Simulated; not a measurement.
## Run report: C₂H₆Ge, molecular dynamics (part 1 of 2)

The run: molecular dynamics of C₂H₆Ge, SMILES [CH2]1[CH2][GeH2]1. Method and program: RKS revPBE/def2-SVP.

The geometry comes from this level: PBE0-D4/def2-TZVP. Figures and captions count atoms from 1; the log counts them from 0 in places.

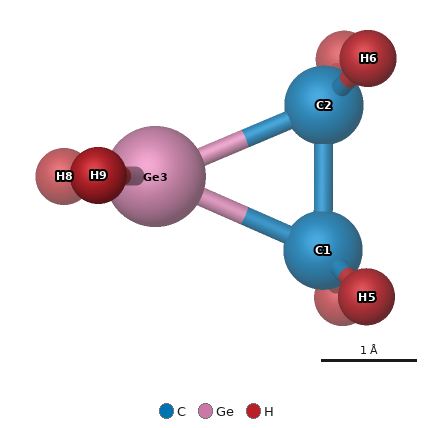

Figure 1. The input geometry (ball-and-stick view, seen at a tilt; atoms are numbered from 1 in the order of the input). Sticks mark near contacts. Bond lengths as drawn: C–C 1.52 Å, C–Ge 1.94 Å, C–H 1.08 Å and Ge–H 1.52 Å.

## The input
```yaml
crystal:
  periodic: [false, false, false]
  atoms:
    - {symbol: C, position_ang: [-0.213768, -0.425190, -0.861862]}
    - {symbol: C, position_ang: [0.970467, 0.172114, -0.110298]}
    - {symbol: Ge, position_ang: [-0.683029, 0.223123, 0.908427]}
    - {symbol: H, position_ang: [-0.584341, 0.129114, -1.716997]}
    - {symbol: H, position_ang: [-0.205714, -1.497814, -1.020718]}
    - {symbol: H, position_ang: [1.743374, -0.514759, 0.216255]}
    - {symbol: H, position_ang: [1.364730, 1.112136, -0.480085]}
    - {symbol: H, position_ang: [-1.424077, 1.548135, 1.023125]}
    - {symbol: H, position_ang: [-0.879241, -0.793060, 2.025051]}
basis:
  gaussian: {orbitals: def2-SVP}
hamiltonian: {xc: {name: revPBE}}
md: {timestep: 1 fs, n_steps: 30, ensemble: nvt_langevin, temperature: 300, initial_velocities: maxwell_boltzmann, friction: 0.01, seed: 189}
```

Hardware: 2 threads of Arm Neoverse V1, 23 GiB of memory available, shared host.

Launch command:
```bash
dft run in.yaml --threads 2 --pin off --events-out ev --progress --plain --max-ram 4352MiB
```

## Log
```
Functional definition: revPBE
  name "revPBE"
  cite "Zhang & Yang, Phys. Rev. Lett. 80, 890 (1998) doi:10.1103/PhysRevLett.80.890"
  cite "Perdew, Burke & Ernzerhof, Phys. Rev. Lett. 77, 3865 (1996) doi:10.1103/PhysRevLett.77.3865"
  parameter kappa = 1.245
  parameter beta = 0.06672455060314922
  exchange = pbe_x(kappa = kappa, mu = beta*pi^2/3)
  correlation = pbe_c(beta = beta)
1015 factors; their error is unknown
mean field evaluation 1: about -58663.3921 eV, gradient 6.8e1 eV
mean field evaluation 2: about -58607.0404 eV, gradient 1.5e2 eV
mean field evaluation 4: about -58674.7587 eV, gradient 8.6e0 eV
mean field evaluation 8: about -58675.0394 eV, gradient 1.3e-1 eV
mean field evaluation 16: about -58674.9802 eV, gradient 1.6e-4 eV
mean field -58674.98021414 eV, -2156.2657515396 hartree, gradient 1.8e-5 eV, S^2 0.000000; 0 other end points of the search recorded, 0 dependent functions left out
the calculation of the forces begins
reference -58674.98025669 eV, -2156.2657531032 hartree; 25, 25 occupied and 65, 65 virtual orbitals, 1015 factors
md step     0: t =     0.00 fs  T =   266.7 K  F+E_penalty+E_count = -58674.98021414 eV  E_kin = 0.310224 eV  (26 SCF iters)
these checks for a lower state are left out or cut short: starts, cluster_reference, orbital_swaps, neighbouring_geometries, increment
1015 factors; their error is unknown
mean field -58674.96379051 eV, -2156.2651479824 hartree, gradient 2.2e-5 eV, S^2 0.000000; 0 other end points of the search recorded, 0 dependent functions left out
the calculation of the forces begins
reference -58674.96383293 eV, -2156.2651495413 hartree; 25, 25 occupied and 65, 65 virtual orbitals, 1015 factors
md step     1: t =     1.00 fs  T =   264.8 K  F+E_penalty+E_count = -58674.96379051 eV  E_kin = 0.308080 eV  (29 SCF iters)
[... from here on the SCF iterations and repeated set-up lines of each step are left out, up to the last step ...]
md step     2: t =     2.00 fs  T =   246.7 K  F+E_penalty+E_count = -58674.91643934 eV  E_kin = 0.287043 eV  (31 SCF iters)
md step     3: t =     3.00 fs  T =   206.6 K  F+E_penalty+E_count = -58674.86962431 eV  E_kin = 0.240311 eV  (30 SCF iters)
md step     4: t =     4.00 fs  T =   200.8 K  F+E_penalty+E_count = -58674.86064371 eV  E_kin = 0.233654 eV  (30 SCF iters)
md step     5: t =     5.00 fs  T =   223.3 K  F+E_penalty+E_count = -58674.88909389 eV  E_kin = 0.259793 eV  (31 SCF iters)
md step     6: t =     6.00 fs  T =   236.1 K  F+E_penalty+E_count = -58674.91752815 eV  E_kin = 0.274646 eV  (30 SCF iters)
md step     7: t =     7.00 fs  T =   234.5 K  F+E_penalty+E_count = -58674.90584819 eV  E_kin = 0.272783 eV  (30 SCF iters)
md step     8: t =     8.00 fs  T =   186.8 K  F+E_penalty+E_count = -58674.85576417 eV  E_kin = 0.217257 eV  (31 SCF iters)
md step     9: t =     9.00 fs  T =   170.4 K  F+E_penalty+E_count = -58674.82314346 eV  E_kin = 0.198184 eV  (31 SCF iters)
md step    10: t =    10.00 fs  T =   191.7 K  F+E_penalty+E_count = -58674.83456954 eV  E_kin = 0.223051 eV  (31 SCF iters)
md step    11: t =    11.00 fs  T =   231.0 K  F+E_penalty+E_count = -58674.84773314 eV  E_kin = 0.268674 eV  (30 SCF iters)
md step    12: t =    12.00 fs  T =   219.1 K  F+E_penalty+E_count = -58674.83182932 eV  E_kin = 0.254927 eV  (30 SCF iters)
md step    13: t =    13.00 fs  T =   219.6 K  F+E_penalty+E_count = -58674.81442562 eV  E_kin = 0.255438 eV  (32 SCF iters)
md step    14: t =    14.00 fs  T =   190.2 K  F+E_penalty+E_count = -58674.81492063 eV  E_kin = 0.221240 eV  (32 SCF iters)
md step    15: t =    15.00 fs  T =   206.8 K  F+E_penalty+E_count = -58674.83472389 eV  E_kin = 0.240609 eV  (33 SCF iters)
md step    16: t =    16.00 fs  T =   218.4 K  F+E_penalty+E_count = -58674.85474696 eV  E_kin = 0.254083 eV  (32 SCF iters)
md step    17: t =    17.00 fs  T =   233.9 K  F+E_penalty+E_count = -58674.84946858 eV  E_kin = 0.272052 eV  (28 SCF iters)
md step    18: t =    18.00 fs  T =   189.0 K  F+E_penalty+E_count = -58674.81694434 eV  E_kin = 0.219841 eV  (31 SCF iters)
md step    19: t =    19.00 fs  T =   160.8 K  F+E_penalty+E_count = -58674.79776819 eV  E_kin = 0.187082 eV  (31 SCF iters)
md step    20: t =    20.00 fs  T =   191.0 K  F+E_penalty+E_count = -58674.81448181 eV  E_kin = 0.222251 eV  (30 SCF iters)
md step    21: t =    21.00 fs  T =   186.0 K  F+E_penalty+E_count = -58674.83521788 eV  E_kin = 0.216392 eV  (30 SCF iters)
md step    22: t =    22.00 fs  T =   178.5 K  F+E_penalty+E_count = -58674.82741460 eV  E_kin = 0.207667 eV  (30 SCF iters)
md step    23: t =    23.00 fs  T =   144.2 K  F+E_penalty+E_count = -58674.79511153 eV  E_kin = 0.167751 eV  (29 SCF iters)
md step    24: t =    24.00 fs  T =   128.1 K  F+E_penalty+E_count = -58674.76868248 eV  E_kin = 0.148981 eV  (30 SCF iters)
md step    25: t =    25.00 fs  T =   113.1 K  F+E_penalty+E_count = -58674.75914075 eV  E_kin = 0.131616 eV  (30 SCF iters)
md step    26: t =    26.00 fs  T =   121.5 K  F+E_penalty+E_count = -58674.76939646 eV  E_kin = 0.141345 eV  (31 SCF iters)
md step    27: t =    27.00 fs  T =   156.1 K  F+E_penalty+E_count = -58674.79141619 eV  E_kin = 0.181571 eV  (31 SCF iters)
md step    28: t =    28.00 fs  T =   154.7 K  F+E_penalty+E_count = -58674.79813198 eV  E_kin = 0.179987 eV  (30 SCF iters)
md step    29: t =    29.00 fs  T =   164.3 K  F+E_penalty+E_count = -58674.79343445 eV  E_kin = 0.191114 eV  (30 SCF iters)
these checks for a lower state are left out or cut short: starts, cluster_reference, orbital_swaps, neighbouring_geometries, increment
1015 factors; their error is unknown
mean field -58674.80441157 eV, -2156.2592909143 hartree, gradient 2.3e-5 eV, S^2 0.000000; 0 other end points of the search recorded, 0 dependent functions left out
the calculation of the forces begins
reference -58674.80445348 eV, -2156.2592924545 hartree; 25, 25 occupied and 65, 65 virtual orbitals, 1015 factors
1015 factors; their error is unknown
mean field evaluation 256: about -58674.8635 eV, gradient 3.2e-1 eV
mean field -58674.80441157 eV, -2156.2592909143 hartree, gradient 2.5e-5 eV, S^2 0.000000; 1 other end points of the search recorded, 0 dependent functions left out
the calculation of the forces begins
reference -58674.80445348 eV, -2156.2592924545 hartree; 25, 25 occupied and 65, 65 virtual orbitals, 1015 factors
md step    30: t =    30.00 fs  T =   180.0 K  F+E_penalty+E_count = -58674.80441157 eV  E_kin = 0.209362 eV  (27 SCF iters)
```

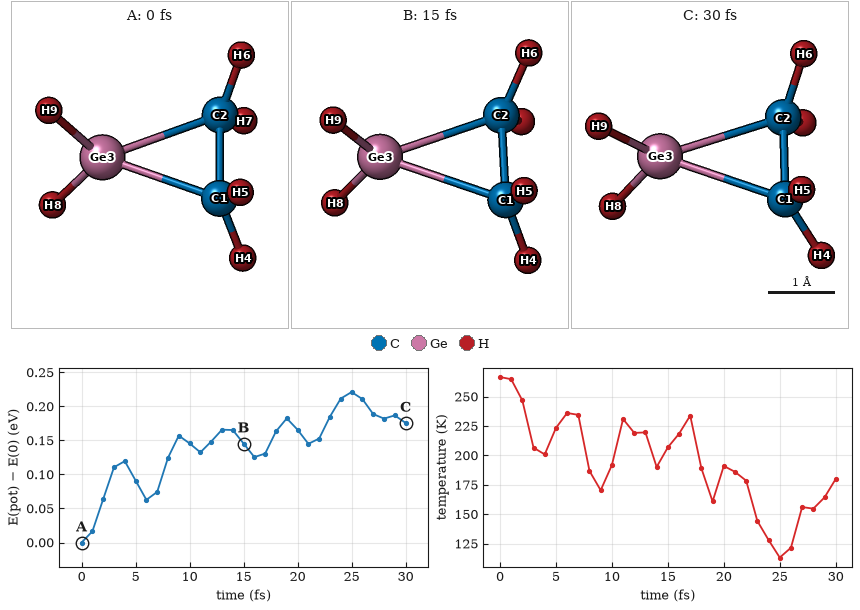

Figure 2. Frames of the molecular dynamics (ball-and-stick, seen at a tilt) above the curves, on which the letters mark them. The trajectory kept here has 31 frames over 30 fs. The temperature starts at 267 K, ranges from 113 to 267 K and averages 170 K over the second half. The potential energy ends 0.176 eV above its first value. After an unweighted best fit of the last frame on the first, the root-mean-square displacement is 0.12 Å, and H9 has moved furthest (0.20 Å).

```
Total energy: -58674.80445348 eV, -2156.2592924545 hartree
Atom 0 at    -0.209831    -0.354134    -1.021086 Å, force    -0.346630     1.460766     0.380516 eV/Å
Atom 1 at     0.978625     0.030542    -0.199903 Å, force     0.448601    -1.146488     1.337577 eV/Å
Atom 2 at    -0.677089     0.235988     0.904741 Å, force     0.083048     0.285720    -1.038370 eV/Å
Atom 3 at    -0.356973     0.205183    -1.961324 Å, force    -0.388377     0.227673     0.168491 eV/Å
Atom 4 at    -0.335203    -1.392141    -1.174989 Å, force    -0.273809    -1.786472    -0.207660 eV/Å
Atom 5 at     1.697053    -0.763801     0.126989 Å, force    -0.239361     0.320311    -0.221186 eV/Å
Atom 6 at     1.473899     0.957608    -0.438261 Å, force     0.403000     0.827556    -0.124470 eV/Å
Atom 7 at    -1.230874     1.675099     1.063243 Å, force     0.048724    -0.119962    -0.080663 eV/Å
Atom 8 at    -1.312170    -0.795477     1.871608 Å, force     0.264804    -0.069105    -0.214236 eV/Å
Dipole moment:     0.087285    -0.039059     0.002525 e Å
```

## Trajectory as extended XYZ (Å, eV, eV/Å), 31 frames, from step=0 to step=30
```
9
Properties=species:S:1:pos:R:3:forces:R:3 step=0 time_fs=0.0 energy=-58674.98021 temperature=266.7
C    -0.2138   -0.4252   -0.8619    0.0668   0.0296   0.0325
C     0.9705    0.1721   -0.1103   -0.0569  -0.0333  -0.0459
Ge   -0.6830    0.2231    0.9084   -0.3156   0.1045   0.4143
H    -0.5843    0.1291   -1.7170   -0.2528   0.3125  -0.5258
H    -0.2057   -1.4978   -1.0207   -0.0281  -0.6517  -0.1134
H     1.7434   -0.5148    0.2163    0.4895  -0.3907   0.2151
H     1.3647    1.1121   -0.4801    0.2648   0.5737  -0.1973
H    -1.4241    1.5481    1.0231   -0.1353   0.2477   0.0162
H    -0.8792   -0.7931    2.0251   -0.0326  -0.1924   0.2043
9
Properties=species:S:1:pos:R:3:forces:R:3 step=1 time_fs=1.0 energy=-58674.96379 temperature=264.8
C    -0.2096   -0.4259   -0.8689    0.0041  -0.9740   0.2556
C     0.9664    0.1656   -0.1082    0.2501   0.4769  -0.3522
Ge   -0.6829    0.2250    0.9099   -0.0954  -0.2573   0.2023
H    -0.5804    0.1386   -1.7038   -0.3900   0.4889  -0.8609
H    -0.2218   -1.5258   -1.0416    0.0181   0.3272   0.0507
H     1.7391   -0.5314    0.1915    0.5575  -0.3712   0.2909
H     1.3666    1.1227   -0.4858    0.0473  -0.0153   0.0381
H    -1.3981    1.5383    1.0252   -0.3369   0.6091   0.0465
H    -0.8888   -0.8000    2.0044   -0.0548  -0.2842   0.3291
9
Properties=species:S:1:pos:R:3:forces:R:3 step=2 time_fs=2.0 energy=-58674.91644 temperature=246.7
C    -0.2050   -0.4267   -0.8765   -0.2296  -1.5793   0.1684
C     0.9628    0.1600   -0.1067    0.7808   0.6671  -0.5250
Ge   -0.6828    0.2271    0.9111    0.0765  -0.6098   0.0550
H    -0.5816    0.1521   -1.7002   -0.3742   0.4376  -0.8576
H    -0.2378   -1.5531   -1.0603    0.0882   1.1360   0.1882
H     1.7404   -0.5555    0.1695    0.3606  -0.0974   0.2637
H     1.3699    1.1343   -0.4898   -0.1372  -0.5426   0.2416
H    -1.3746    1.5336    1.0276   -0.4962   0.9056   0.0746
H    -0.8990   -0.8104    1.9862   -0.0688  -0.3171   0.3911
9
Properties=species:S:1:pos:R:3:forces:R:3 step=3 time_fs=3.0 energy=-58674.86962 temperature=206.6
C    -0.2006   -0.4284   -0.8851   -0.5437  -1.6093  -0.0720
C     0.9597    0.1545   -0.1060    1.3360   0.5707  -0.5977
Ge   -0.6828    0.2291    0.9120    0.1805  -0.9173  -0.0283
H    -0.5835    0.1680   -1.7061   -0.2459   0.2119  -0.6055
H    -0.2516   -1.5690   -1.0756    0.1519   1.5341   0.2577
H     1.7465   -0.5819    0.1502    0.0301   0.2932   0.1992
H     1.3720    1.1417   -0.4931   -0.2522  -0.8961   0.3792
H    -1.3555    1.5339    1.0316   -0.5904   1.0903   0.0938
H    -0.9117   -0.8234    1.9726   -0.0665  -0.2774   0.3736
9
Properties=species:S:1:pos:R:3:forces:R:3 step=4 time_fs=4.0 energy=-58674.86064 temperature=200.8
C    -0.1974   -0.4324   -0.8942   -0.8374  -1.0555  -0.3638
C     0.9582    0.1489   -0.1056    1.6443   0.3087  -0.6293
Ge   -0.6827    0.2309    0.9128    0.1935  -1.0945  -0.0670
H    -0.5844    0.1839   -1.7204   -0.0461  -0.1242  -0.1892
H    -0.2615   -1.5682   -1.0882    0.1833   1.4614   0.2590
H     1.7539   -0.6039    0.1322   -0.2295   0.5934   0.1729
H     1.3706    1.1406   -0.4932   -0.2704  -0.9965   0.4198
H    -1.3424    1.5422    1.0353   -0.5859   1.0843   0.0978
H    -0.9276   -0.8391    1.9618   -0.0517  -0.1771   0.2999
9
Properties=species:S:1:pos:R:3:forces:R:3 step=5 time_fs=5.0 energy=-58674.88909 temperature=223.3
C    -0.1953   -0.4372   -0.9036   -1.0107  -0.1193  -0.5176
C     0.9591    0.1432   -0.1053    1.6053  -0.0446  -0.6238
Ge   -0.6825    0.2328    0.9135    0.1187  -1.0941  -0.0800
H    -0.5844    0.1960   -1.7377    0.1328  -0.4105   0.1880
H    -0.2686   -1.5522   -1.0988    0.1792   0.9630   0.2021
H     1.7600   -0.6181    0.1139   -0.3347   0.7133   0.2045
H     1.3660    1.1306   -0.4868   -0.1873  -0.8235   0.3446
H    -1.3357    1.5599    1.0405   -0.4717   0.8566   0.0822
H    -0.9436   -0.8570    1.9521   -0.0315  -0.0410   0.1999
9
Properties=species:S:1:pos:R:3:forces:R:3 step=6 time_fs=6.0 energy=-58674.91753 temperature=236.1
C    -0.1938   -0.4412   -0.9133   -1.0412   1.0679  -0.4598
C     0.9621    0.1376   -0.1059    1.2866  -0.4625  -0.5674
Ge   -0.6821    0.2343    0.9140   -0.0099  -0.8917  -0.1096
H    -0.5829    0.2045   -1.7529    0.2498  -0.5855   0.4341
H    -0.2747   -1.5260   -1.1066    0.1377   0.0928   0.0797
H     1.7634   -0.6251    0.0973   -0.3045   0.6761   0.2678
H     1.3609    1.1139   -0.4767   -0.0261  -0.4245   0.1816
H    -1.3326    1.5874    1.0466   -0.2754   0.4478   0.0505
H    -0.9578   -0.8744    1.9413   -0.0169   0.0796   0.1231
9
Properties=species:S:1:pos:R:3:forces:R:3 step=7 time_fs=7.0 energy=-58674.90585 temperature=234.5
C    -0.1940   -0.4439   -0.9230   -0.9305   2.3046  -0.2173
C     0.9666    0.1325   -0.1069    0.6978  -0.9566  -0.4664
Ge   -0.6818    0.2354    0.9145   -0.1402  -0.5612  -0.1762
H    -0.5794    0.2107   -1.7643    0.3004  -0.6632   0.5461
H    -0.2803   -1.4992   -1.1118    0.0623  -0.9373  -0.0830
H     1.7622   -0.6271    0.0843   -0.1383   0.4976   0.3480
H     1.3558    1.0916   -0.4675    0.2136   0.1893  -0.0482
H    -1.3306    1.6219    1.0535   -0.0550  -0.0380   0.0117
H    -0.9710   -0.8901    1.9281   -0.0101   0.1648   0.0853
9
Properties=species:S:1:pos:R:3:forces:R:3 step=8 time_fs=8.0 energy=-58674.85576 temperature=186.8
C    -0.1958   -0.4455   -0.9329   -0.7178   3.1482   0.1487
C     0.9720    0.1272   -0.1085   -0.0632  -1.4165  -0.3392
Ge   -0.6817    0.2361    0.9151   -0.2252  -0.2786  -0.2470
H    -0.5743    0.2149   -1.7694    0.2749  -0.6340   0.4943
H    -0.2853   -1.4822   -1.1165   -0.0108  -1.6920  -0.2103
H     1.7576   -0.6252    0.0747    0.1386   0.1956   0.4394
H     1.3535    1.0687   -0.4576    0.4763   0.8926  -0.3100
H    -1.3293    1.6554    1.0599    0.1276  -0.4642  -0.0229
H    -0.9843   -0.9052    1.9160   -0.0005   0.2488   0.0470
9
Properties=species:S:1:pos:R:3:forces:R:3 step=9 time_fs=9.0 energy=-58674.82314 temperature=170.4
C    -0.1981   -0.4446   -0.9429   -0.4620   3.1246   0.5637
C     0.9772    0.1211   -0.1107   -0.7134  -1.4873  -0.3100
Ge   -0.6817    0.2364    0.9156   -0.2440  -0.1086  -0.3245
H    -0.5661    0.2166   -1.7685    0.1650  -0.4704   0.2551
H    -0.2909   -1.4804   -1.1217   -0.0340  -1.7461  -0.2264
H     1.7551   -0.6199    0.0683    0.4437  -0.1644   0.5234
H     1.3575    1.0553   -0.4480    0.5983   1.2812  -0.4554
H    -1.3251    1.6818    1.0633    0.2399  -0.7521  -0.0404
H    -0.9970   -0.9198    1.9034    0.0066   0.3229   0.0145
9
Properties=species:S:1:pos:R:3:forces:R:3 step=10 time_fs=10.0 energy=-58674.83457 temperature=191.7
C    -0.2007   -0.4415   -0.9531   -0.2073   2.1996   0.9957
C     0.9819    0.1141   -0.1133   -1.0834  -1.0253  -0.4524
Ge   -0.6817    0.2369    0.9161   -0.1960  -0.0593  -0.4200
H    -0.5561    0.2154   -1.7651   -0.0086  -0.1902  -0.1354
H    -0.2977   -1.4949   -1.1266    0.0046  -1.0474  -0.1298
H     1.7555   -0.6149    0.0635    0.7095  -0.4948   0.5867
H     1.3688    1.0542   -0.4423    0.4932   1.1214  -0.4007
H    -1.3139    1.6989    1.0638    0.2761  -0.8867  -0.0377
H    -1.0109   -0.9338    1.8886    0.0117   0.3826  -0.0065
```

The run behind this (9 atoms in its input) needed 42 s on 2 threads of Arm Neoverse V1. The machine was shared with other jobs. The program was a development build.
